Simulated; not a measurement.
# A series of single points on ZnO

System: ZnO (4 atoms in the cell).
Method: DFT, LDA, PAW with the program's default frozen-core files, scalar-relativistic, no spin polarisation.

The 5 runs differ only in the geometry, by a strain of the cell at fixed fractional positions. Against run 3, the strain is εzz = η. The structure derives from an entry of the Crystallography Open Database.

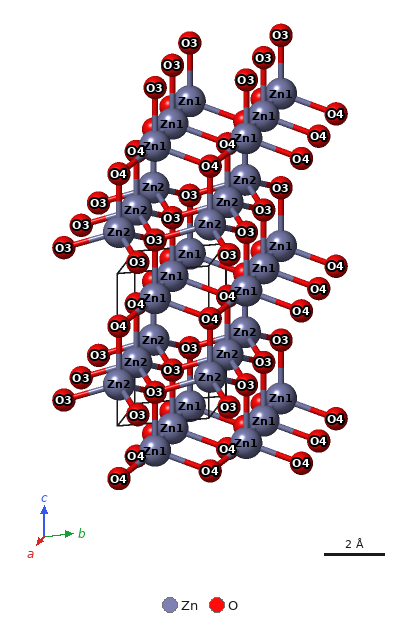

Figure 1. The structure of run 3 (ball-and-stick view of the cell of the calculation, repeated 3 × 2 × 2, seen slightly off an axis; bonded neighbours outside the cell are drawn too; atoms are numbered from 1 in the order of the input).

## Input of run 3
```yaml
crystal:
  lattice:
    - [3.2493987239, 0.0, 0.0]
    - [-1.6246993619, 2.8140618419, 0.0]
    - [0.0, 0.0, 5.255838]
  atoms:
    - { symbol: Zn, position: [0.3333333333, 0.6666666667, 0.0] }
    - { symbol: Zn, position: [0.6666666667, 0.3333333333, 0.5] }
    - { symbol: O, position: [0.3333333333, 0.6666666667, 0.3821] }
    - { symbol: O, position: [0.6666666667, 0.3333333333, 0.8821] }
kpoints:
  mp_grid: { grid: [11, 11, 6] }
scf:
  occupations: { method: fermi_dirac, width: 0.02 }
hamiltonian:
  xc: lda
  pseudopotentials: { kind: paw }
output:
  forces: true
  stress: true
  eigenvalues: true
  efg: { contact_densities: true }
```

Command:
```bash
dft run input.yaml --threads 1 --pin off --max-ram 6144MiB --backend cpu --events-out ev --progress --plain --runs-dir out
```

Lattice vectors (Å) and fractional positions of run 3:
```
   3.249399    0.000000    0.000000
  -1.624699    2.814062    0.000000
   0.000000    0.000000    5.255838
Zn  0.333333  0.666667  0.000000
Zn  0.666667  0.333333  0.500000
O   0.333333  0.666667  0.382100
O   0.666667  0.333333  0.882100
```

Run 4 differs from it as follows:
```diff
-    - [0.0, 0.0, 5.255838]
+    - [0.0, 0.0, 5.307876]
```

## Results, with one run withheld

```tsv
run	strain parameter η (%)	free energy per atom, from the lowest run given (meV)	pressure (GPa)
1	−3.9604	0.00	−2.71
2	−1.9802	1.17	−5.73
3	0.0000	10.91	−8.25
4	0.9901	?	?
5	1.9802	27.72	−10.36
```

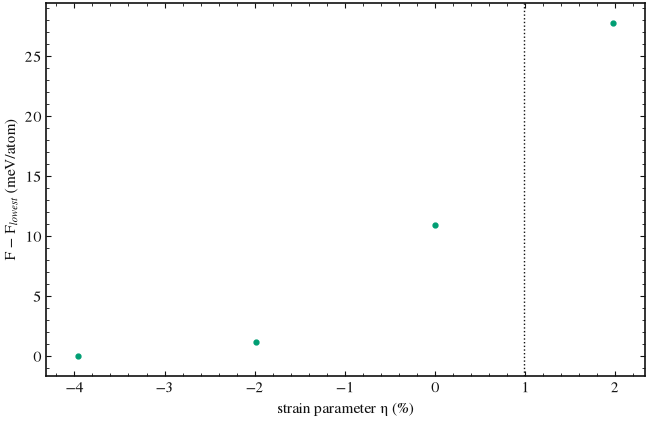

Figure 2. Free energy per atom of the runs given; the dotted line marks run 4.

Fit the runs given and predict run 4.

A quadratic polynomial in the coordinate, fitted to the 4 runs given, misses them by at most 0.23 meV per atom. With x = η + 0.9901, it reads F = 5.0625 + 4.6914 x + 0.99715 x² (meV per atom). At run 4 it gives 18.26 meV per atom, and the run itself gives 18.51. The fit has its minimum at η = −3.3425 %.

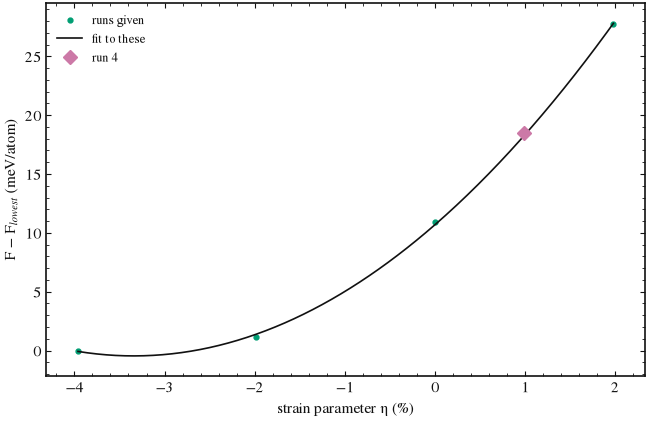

Figure 3. The fit and the withheld run.

## Output, shortened to warnings, some set-up lines, iterations and results (run 4)
```
Basis set: ecut = 420 eV, 953 PW (Γ)
Symmetry: 12 space group operations
k-points: 64 of 726 (time reversal used)
Initial density: superposition of atomic densities (neutral atoms: chi_scale 0, normalization atom), corrected by the library's trained network
[...]
SCF iter   1: F=—  HF=-7603.871503 eV  |F-HF|=—  |Δ(HF+E_count)|=         —  Δρ=1.88e-2  dr2=1.49e-1  ethr=1.77e-3  ⟨swp⟩=6.0  Hψ=6210  notcnv=0
SCF iter   2: F=—  HF=-7603.833935 eV  |F-HF|=—  |Δ(HF+E_count)|=   3.76e-2  Δρ=3.98e-3  dr2=2.74e-3  ethr=4.13e-4  ⟨swp⟩=3.0  Hψ=3320  notcnv=0
SCF iter   3: F=—  HF=-7603.833175 eV  |F-HF|=—  |Δ(HF+E_count)|=   7.59e-4  Δρ=2.06e-3  dr2=1.21e-3  ethr=7.61e-6  ⟨swp⟩=3.0  Hψ=2779  notcnv=0
SCF iter   4: F=—  HF=-7603.832769 eV  |F-HF|=—  |Δ(HF+E_count)|=   4.07e-4  Δρ=3.00e-4  dr2=2.69e-5  ethr=3.35e-6  ⟨swp⟩=2.0  Hψ=2560  notcnv=0
SCF iter   5: F=—  HF=-7603.832778 eV  |F-HF|=—  |Δ(HF+E_count)|=   9.47e-6  Δρ=1.70e-4  dr2=1.09e-5  ethr=7.48e-8  ⟨swp⟩=2.0  Hψ=2432  notcnv=0
SCF iter   6: F=—  HF=-7603.832772 eV  |F-HF|=—  |Δ(HF+E_count)|=   6.48e-6  Δρ=3.25e-5  dr2=3.37e-7  ethr=3.01e-8  ⟨swp⟩=2.0  Hψ=2432  notcnv=0
SCF iter   7: F=-7603.832772 eV  HF=-7603.832772 eV  |F-HF|=2.43e-8  |Δ(HF+E_count)|=   1.61e-7  Δρ=9.40e-6  dr2=4.36e-8  ethr=2.78e-10  ⟨swp⟩=5.0  Hψ=5986  notcnv=0
SCF 1 converged in 7 iterations: F = -7603.832772 eV  dr2 = 4.36e-8
SCF converged after 7 iterations
Free energy (F): -7603.832772 eV
Harris-Foulkes:  -7603.832772 eV  (|F-HF|=2.43e-8)
Internal energy: -7603.832772 eV  (E = F + TS)
E sigma→0 (E₀):  -7603.832772 eV
Fermi energy:    6.850133 eV
--- Per-component energies (eV) ---
  E_band       = 40.443048
  E_kinetic    = 608.226560
  E_local      = -4037.270405  (includes V_loc(G=0)·N_el)
  E_nonlocal   = 1343.757045
  E_hartree    = 1649.453209
  E_xc         = -412.976190
  E_vxc        = -289.744482  (∫ρ·V_xc dr)
  E_paw        = -3814.894957  (= ΣΔE_a)
  E_vpaw       = -883.446172  (= ΣTr[D̂ρ^β])
  E_aug_tail   = 0.004281  (compensation charges beyond the density's cutoff)
  E_ewald      = -2943.440439
  E_core_change = 3.308126  (= ΣΔE_core)
  E_smearing   = -0.000000  (= −TS)
  E_closure    = -0.000000  (closes the sum)
  Σ components = -7603.832772   (vs F -7603.832772, Δ=0.00e0)
--- Forces (eV/Å), atoms counted from 1 ---
  atom   1  Zn     0.00000000     0.00000000     0.14436121
  atom   2  Zn    -0.00000000     0.00000000     0.14436121
  atom   3  O      0.00000000     0.00000000    -0.14439581
  atom   4  O      0.00000000    -0.00000000    -0.14439581
  max |Σ_I F_I| component: 6.92e-5 eV/Å
--- Stress (GPa, compression-positive) ---
       -8.364805       0.000000       0.000000
        0.000000      -8.364805       0.000000
        0.000000       0.000000     -11.336760
  P = ⅓ Tr σ = -9.3555 GPa (-93.555 kbar)
--- PAW observables at the nuclei: V_zz in 10²¹ V/m², potentials from the cell's mean, atoms counted from 1 ---
  atom   1  Zn V_zz =    +1.557096   η = 0.0000   by run symmetry: allowed
            electrostatic potential = -3944.431674 V   contact ρ = 165728.618581 e/Å³
  atom   2  Zn V_zz =    +1.557096   η = 0.0000   by run symmetry: allowed
            electrostatic potential = -3944.431674 V   contact ρ = 165728.618581 e/Å³
  atom   3  O  V_zz =    -0.144650   η = 0.0000   by run symmetry: allowed
            electrostatic potential = -622.936262 V   contact ρ = 2124.812698 e/Å³
  atom   4  O  V_zz =    -0.144650   η = 0.0000   by run symmetry: allowed
            electrostatic potential = -622.936262 V   contact ρ = 2124.812698 e/Å³
```

Cost: 5 timed runs behind this (inputs of 4 atoms) took 6.4 to 6.6 s of wall time each (median 6.6 s), on one thread of Arm Neoverse V2. The hosts were shared, and the program was a development build.
